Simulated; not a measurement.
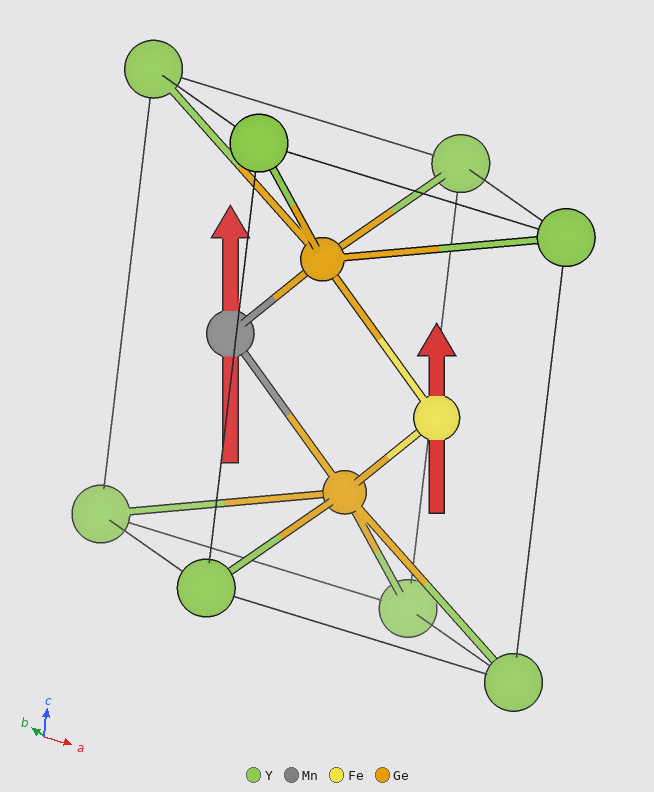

We look at a ball-and-stick model of the crystal slightly off an axis. The wireframe shows the cell (the run's own, in a reduced setting). Arrows are the site magnetic moments above 0.25 μB; longer means larger, and red and blue are up and down (without spin-orbit coupling the axis itself is arbitrary).

This is the state reached for YMnFeGe2. Method used: unnamed code, DFT PBEsol, scalar-relativistic, plane waves, PAW. It ran with a basis cut at 420 eV, k-points about 0.19 Å⁻¹ apart, Gaussian smearing of 0.05 eV, collinear spins.

What order do the moments form, and how large are they?

Ferromagnetic (within this cell). Site moments: 1 Mn +2.2 μB and 1 Fe +0.8 μB. The net spin moment of the whole cell is 2.9 μB.

The model was built from a structure listed in the Materials Project, with elements exchanged, so it need not be a known form of the compound. A relaxation with DFT PBEsol, scalar-relativistic, plane waves, PAW gave the geometry drawn.

The PBEsol cell relaxation behind this (5 atoms in its input) took 53 s of wall time on 8 threads of AMD EPYC 7R43 (Zen 3), with a peak memory of 1.3 GiB. The host was shared with other jobs. The program was a development build.
